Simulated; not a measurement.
Single-point calculation, with input and output: CrB

CrB (4 atoms in the cell), computed with DFT PBE, scalar-relativistic, plane waves, PAW, spin-polarised.

The structure derives from an entry of the Crystallography Open Database. It belongs to a series of runs on one base structure; here: the base's level on the hybrids' mesh. Figures and captions count atoms from 1; the log counts them from 0 in places.

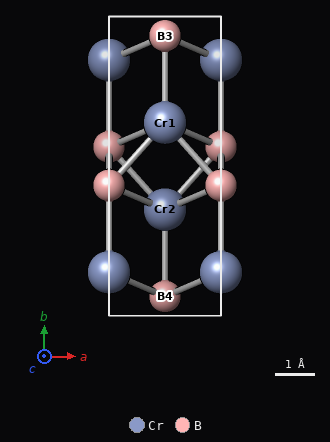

Figure 1. The input geometry (ball-and-stick view of the cell 2 times as large as that of the calculation, set on its symmetry axes, along the c axis; atoms are numbered from 1 in the order of the input). An atom can appear more than once, as a periodic image. Near neighbours in the periodic cell (some may lie outside the picture): Cr has 7 B at 2.17 to 2.29 Å; B has 2 B at 1.78 Å and 7 Cr at 2.17 to 2.29 Å.

Summary

| quantity | value |
| --- | --- |
| outcome | converged |
| space group (tolerance 0.01 Å) | Cmcm (63) |
| electrons treated | 34 |
| free energy | −7069.4321 eV |
| Fermi energy | 17.862 eV |
| gap on the k-point mesh | none (metallic) |
| net moment of the cell | 0.00 μB |
| integrated absolute moment | 0.00 μB |
| pressure | −5.10 GPa |
| largest force (length of the vector) | 0.020 eV/Å |
| hardware | 4 threads of Arm Neoverse V2, 24 GiB of memory available, shared host |
| wall time | 3 s (CPU time 11 s) |
| peak memory | 0.39 GiB |

Remarks

Warnings of the run: some starting moments were not kept. The cell is under a tension of 5.1 GPa at this level, so it is not at its equilibrium volume.

Input
```yaml
crystal:
  lattice:
    - [1.4738880722, -3.9353501769, 0.0]
    - [1.4738880722, 3.9353501769, 0.0]
    - [0.0, 0.0, 2.929426154]
  atoms:
    - { symbol: Cr, position: [0.8549521384, 0.1450478616, 0.75], spin: 0.05 }
    - { symbol: Cr, position: [0.1450480743, 0.8549519257, 0.25], spin: -0.05 }
    - { symbol: B, position: [0.5643699022, 0.4356300978, 0.75] }
    - { symbol: B, position: [0.4356298851, 0.5643701149, 0.25] }
basis:
  ecutwfc: 420
  ecutrho_ratio: 4
kpoints:
  mp_grid: { grid: [6, 6, 6] }
hamiltonian:
  xc: pbe
scf:
  occupations: { method: gaussian, width: 0.05 }
  lower_state_search: "off"
output:
  forces: true
  stress: true
  eigenvalues: true
  populations: true
  write_density: true
  write_potential: true
  elf: true
  volumetric_format: npy
magnetization:
  spin_polarized: true
checkpoint:
  read: start.run
  write: ck
  compress: false
  write_wavefunctions: false
  write_every: 100000
```

Launched with:
```bash
dft run input.yaml --threads 4 --pin off --max-ram 8192MiB --backend cpu --events-out ev --progress --plain --runs-dir out
```

What the program printed
```
Engine: dft, aarch64-unknown-linux-gnu
Pseudopotentials: kind: paw
Pseudopotential: Cr, paw, valence charge 14, recommended cutoff 420 eV (normal), Cr.paw
Pseudopotential: B, paw, valence charge 3, recommended cutoff 420 eV (normal), B.paw
Functional definition: PBE
  parameter kappa = 0.804
  parameter beta = 0.06672455060314922
  exchange = pbe_x(kappa = kappa, mu = beta*pi^2/3)
  correlation = pbe_c(beta = beta)
Crystal: 4 atoms, lattice volume = 33.983 Å³
Basis set: ecut = 420 eV, 641 PW (Γ), exchange–correlation on 60×60×40 points (8 copies of the dense FFT grid, shifted against one another)
Bands: 22, of which v1, the nominal top of the filled ones, is band 17 counted from 1 (16 counted from 0)
Symmetry: 4 space group operations
Space group: Amm2 (ITA 38), of the structure as read, at distance tolerance 3.2e-5 Å
Magnetic group: BNS 63.460 (UNI 558), of the structure as read, at distance tolerance 3.2e-5 Å
k-points: 52 of 216 (time reversal used)
Non-local potential: Cr, projectors of the file, l = 0: 3, l = 1: 2, l = 2: 3, l = 3: 1
Non-local potential: B, projectors of the file, l = 0: 2, l = 1: 2, l = 2: 1
PAW form: soft (Blöchl's): semilocal exchange-correlation on the pseudo side does not see the compensation charge
PAW one-centre angular grid: Cr, 590 points (default); XC on 64 Gauss nodes
PAW one-centre angular grid: B, 110 points (default); XC on 64 Gauss nodes
Initial density: read from a saved state, or passed on in memory by an earlier SCF of this step, an earlier step, the calling program or the single point that the run made first
Stability of the state it starts from, as read at its close in the collinear treatment: not read negative (Ritz values of 1 − χ₀K, real part plus size of imaginary part, from 1.0 to 1.1, by its mixing steps under the symmetry group of the SCF that read it); its run was given moments
Starting moments: Σ|m| = 0.1 μB on 2 of 4 sites; this step starts from the density that it was given
Initial wavefunctions: pseudopotential atomic-orbital guess
Functional: x = pbe(κ = 0.804, μ = 0.2195149727645171), c = pbe(β = 0.06672455060314922)
iter 1 solved again at ethr=2.22e-6 eV; its pass at ethr=3.10e-3 eV (dr2=7.54e-4 eV) is discarded
SCF iter   1: F=—  HF=-7069.432560 eV  |F-HF|=—  |Δ(HF+E_count)|=         —  Δρ=1.26e-3 (↑1.26e-3 ↓1.26e-3)  dr2=7.47e-4  dr2_m=1.29e-13  M=-0.000 μB ∫|m|=0.000 μB  β_m=0.30  ethr=2.22e-6  ⟨swp⟩=2.0  Hψ=12614  notcnv=0
preconditioner: auto → Kerker (q_TF=auto, 2.729 Å⁻¹)  [metal: Δε(μ)=0.012 eV  Ē_g=5.853 eV  σ=0.050 eV  W_gap=0.14  n_scr=12 (ndim 8)  ℏωp=27.0 eV  f_vac=0.000  D(μ)=2.78/eV (n_scr^D=30)]
spin=Collinear: Kerker preconditioning applied to the charge; magnetization (m = ρ↑ − ρ↓) channel mixes plain (no charge-response kernel on spin).
SCF iter   2: F=—  HF=-7069.432264 eV  |F-HF|=—  |Δ(HF+E_count)|=   2.96e-4  Δρ=7.88e-4 (↑7.88e-4 ↓7.88e-4)  dr2=2.98e-4  dr2_m=8.40e-14  M=-0.000 μB ∫|m|=0.000 μB  β_m=0.52  ethr=2.20e-6  ⟨swp⟩=1.0  Hψ=2288  notcnv=0
SCF iter   3: F=—  HF=-7069.432107 eV  |F-HF|=—  |Δ(HF+E_count)|=   1.57e-4  Δρ=1.34e-4 (↑1.34e-4 ↓1.34e-4)  dr2=8.76e-6  dr2_m=4.28e-13  M=-0.000 μB ∫|m|=0.000 μB  β_m=0.69  ethr=8.76e-7  ⟨swp⟩=2.3  Hψ=3986  notcnv=0
SCF iter   4: F=—  HF=-7069.432107 eV  |F-HF|=—  |Δ(HF+E_count)|=   5.24e-7  Δρ=6.76e-5 (↑6.76e-5 ↓6.76e-5)  dr2=4.89e-6  dr2_m=6.30e-14  M=-0.000 μB ∫|m|=0.000 μB  β_m=0.61  ethr=2.58e-8  ⟨swp⟩=2.6  Hψ=3560  notcnv=0
SCF iter   5: F=—  HF=-7069.432106 eV  |F-HF|=—  |Δ(HF+E_count)|=   8.65e-7  Δρ=1.30e-5 (↑1.30e-5 ↓1.30e-5)  dr2=1.87e-7  dr2_m=5.49e-14  M=-0.000 μB ∫|m|=0.000 μB  β_m=0.78  ethr=1.44e-8  ⟨swp⟩=2.0  Hψ=2992  notcnv=0
SCF iter   6: F=—  HF=-7069.432106 eV  |F-HF|=—  |Δ(HF+E_count)|=   1.33e-7  Δρ=3.69e-5 (↑3.69e-5 ↓3.69e-5)  dr2=2.36e-6  dr2_m=1.74e-14  M=-0.000 μB ∫|m|=0.000 μB  β_m=0.78  ethr=2.94e-10  ⟨swp⟩=7.9  Hψ=12970  notcnv=0
SCF iter   7: F=-7069.432106 eV  HF=-7069.432106 eV  |F-HF|=7.03e-8  |Δ(HF+E_count)|=   1.24e-7  Δρ=7.20e-6 (↑7.19e-6 ↓7.20e-6)  dr2=7.97e-8  dr2_m=1.49e-14  M=-0.000 μB ∫|m|=0.000 μB  ethr=2.94e-10  ⟨swp⟩=5.0  Hψ=12261  notcnv=0
WARN: the starting moments were not kept: the SCF closed with an absolute magnetisation of 8.7e-7 μB, where they sum to 0.1 μB in size (2 sites). That is at most 0.1 of that sum. Measured as dr2_m measures the in/out step, that magnetisation stands 4.1e-13 eV from none, at or under the dr2_threshold of 1.0e-7 eV: it is no larger than a step whose dr2_m would equal this threshold. The system may hold no moment; this SCF shows only that its start led to no more than that. This SCF took its magnetisation from a saved state (the deck's checkpoint.read, a session's seed or a resume), or from the single point or search that the run made first, and not from the starting moments. Where the run's atoms have moved since that state, how it is taken is a key of its own (checkpoint.density_extrapolation: follow_atoms, where typed, takes the whole of its magnetisation to them with its atoms, but for some exceptions; the density_extrapolation keyword of a session's seed is the same key). To be rid of a resumed run's state, run its deck in a fresh run directory. To be rid of the state of a single point that the run made first, give starting moments in the input or, where a deck that gives them still makes one, type scf.lower_state_search: off. To try another start, run it without that state.
SCF 1 converged in 7 iterations: F = -7069.432106 eV  dr2 = 7.97e-8
  greatest PAW one-centre occupation: 1.000 electrons in one spin orbital (limit 2), on the Cr atom at site 1 (counted from 0), in its partial waves of l = 0
```

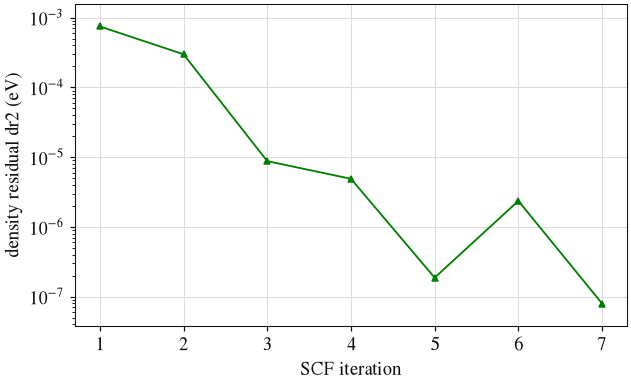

Figure 2. Convergence of the self-consistent field: density residual dr2 against the SCF iteration. The residual comes down, with one marked jump up, by a factor of about 15, at step 6.

```
SCF converged after 7 iterations
Magnetization: -0.0000 μB (17.0000 up, 17.0000 down)
Absolute magnetization: 0.0000 μB (∫|ρ↑−ρ↓|, with the PAW one-centre terms)
Spin contamination: 0.0000 ħ² per cell (⟨S²⟩ above its minimum at these occupations)
Per-site moments (μB) at R_I (Å): [(-4.66802841555849e-7, 0.8962689296242756), (-2.6322754218102284e-7, 0.8962693332590865), (8.973794436077092e-9, 0.7346796154112006), (1.4783607777558766e-8, 0.7346796154112006)]
Free energy (F): -7069.432106 eV
Harris-Foulkes:  -7069.432106 eV  (|F-HF|=7.03e-8)
Internal energy: -7069.428361 eV  (E = F + TS)
E sigma→0 (E₀):  -7069.430234 eV
Entropy (-TS):   -0.003745 eV (-0.936 meV/atom)
Fermi energy:    17.861747 eV
--- Per-component energies (eV) ---
  E_band       = -279.409875
  E_kinetic    = 788.275377
  E_local      = -2660.717604  (includes V_loc(G=0)·N_el)
  E_nonlocal   = 178.139041
  E_hartree    = 1167.398745
  E_xc         = -347.056025
  E_vxc        = -437.322105  (∫ρ·V_xc dr)
  E_paw        = -2546.242558  (= ΣΔE_a)
  E_vpaw       = -482.581278  (= ΣTr[D̂ρ^β])
  E_aug_tail   = 0.000740  (compensation charges beyond the density's cutoff)
  E_ewald      = -3649.226078
  E_smearing   = -0.003745  (= −TS)
  E_closure    = -0.000000  (closes the sum)
  Σ components = -7069.432106   (vs F -7069.432106, Δ=0.00e0)
--- Forces (eV/Å), atoms counted from 1 ---
  atom   1  Cr     0.00000000     0.02017639     0.00000000
  atom   2  Cr     0.00000000    -0.02011045     0.00000000
  atom   3  B      0.00000000    -0.01746972     0.00000000
  atom   4  B      0.00000000     0.01735882     0.00000000
  max |Σ_I F_I| component: 4.50e-5 eV/Å
--- Stress (GPa, compression-positive) ---
       -6.142020       0.000000       0.000000
        0.000000      -4.455933       0.000000
        0.000000       0.000000      -4.695389
  P = ⅓ Tr σ = -5.0978 GPa (-50.978 kbar)
--- Band table (eV; the first three rows and the last of 104) ---
  k-point 0 ↑: bands = ["-54.1486", "-54.0405", "-25.6549", "-25.5089", "-25.4905", "-25.3937", "-25.2803", "-25.2561", "4.6311", "10.7850", "13.9299", "14.2940", "14.5573", "14.6525", "16.1014", "17.0890", "17.5883", "17.7251", "18.2154", "18.5080", "18.9921", "21.6999"]
  k-point 1 ↑: bands = ["-54.1385", "-54.0448", "-25.6274", "-25.5132", "-25.4976", "-25.3977", "-25.3267", "-25.2768", "5.0453", "11.1067", "12.7230", "14.1712", "14.3875", "15.3060", "15.7722", "16.3926", "17.8291", "17.9152", "18.3097", "18.4985", "19.1968", "21.5970"]
  k-point 2 ↑: bands = ["-54.1129", "-54.0587", "-25.5614", "-25.5493", "-25.4694", "-25.4203", "-25.4116", "-25.3368", "6.2244", "10.1967", "12.3121", "14.2115", "14.6880", "14.8783", "15.2295", "15.3807", "18.4060", "18.4759", "18.5428", "18.6643", "19.6087", "20.9996"]
  k-point 51 ↓: bands = ["-54.0828", "-54.0827", "-25.6837", "-25.6836", "-25.4374", "-25.4373", "-25.2797", "-25.2797", "8.3890", "8.3890", "12.7176", "12.7176", "15.3578", "15.3579", "15.9045", "15.9045", "17.2142", "17.2142", "18.2439", "18.2439", "19.2052", "19.2052"]
--- Löwdin populations: 4 sites ---
  site symbol       q [e]    m [muB]
     0     Cr     13.4626    -0.0000
     1     Cr     13.4628    -0.0000
     2      B      3.4813     0.0000
     3      B      3.4813     0.0000
  spilling = 0.003297 (of n_electrons = 34.000000)
```

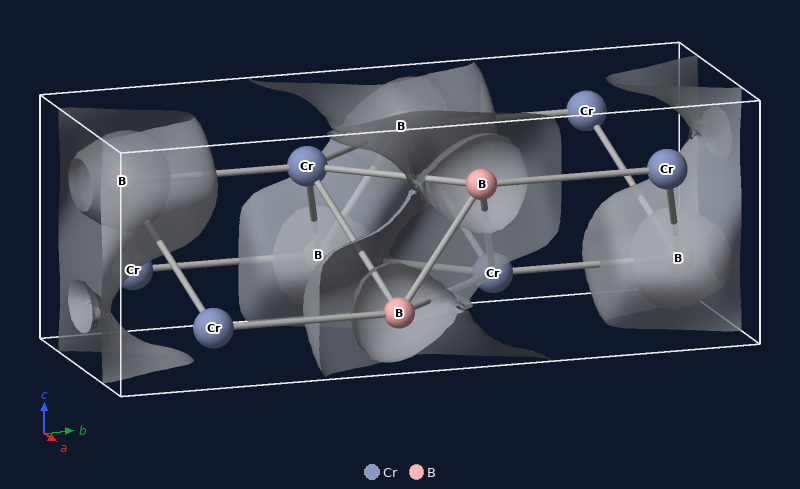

Figure 3. Isosurface of the ELF at 0.55 (grey), seen slightly off an axis. Only the valence region is drawn (cores and ρ < 0.01 e/Å³ removed). Sticks mark near contacts. The outline is the cell set on symmetry axes. Values along the shortest contacts: B–B (1.78 Å): the ELF peaks at about 0.80 between the atoms, which marks a shared electron pair. Cr–B (2.17 Å): the ELF is about 0.30 at the midpoint. The fields are those of the smooth PAW valence density.

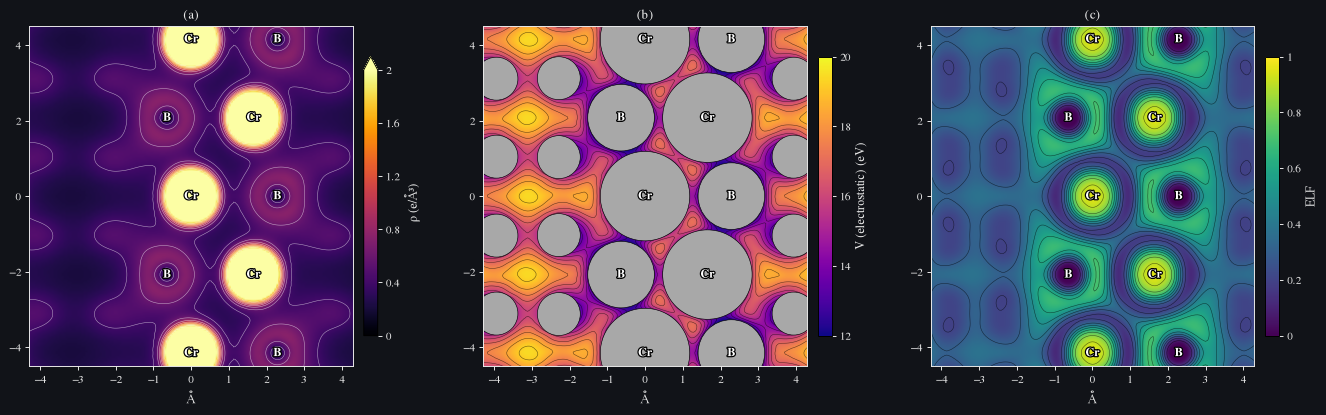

Figure 4. (a) valence electron density; (b) electrostatic potential energy of an electron; (c) ELF on the (101) plane of the conventional cell. Grey discs, where drawn, cover atomic cores. The section cuts through Cr and B sites. Cr–B (2.17 Å): ρ is about 0.49 e/Å³ halfway; the ELF is about 0.30 at the midpoint. Cr–B (2.29 Å): ρ is about 0.41 e/Å³ halfway; the ELF is about 0.30 at the midpoint. Away from the nuclei the density in this plane falls to 0.22 e/Å³ at its lowest. The strong features right at Cr lie inside the PAW spheres (semicore, d or f shells) and say nothing about bonding. Outside the cores the potential energy rises away from the atoms and is highest about 1.7 Å from the nearest atoms; outside the discs it spans about 7 eV, and its zero is arbitrary.
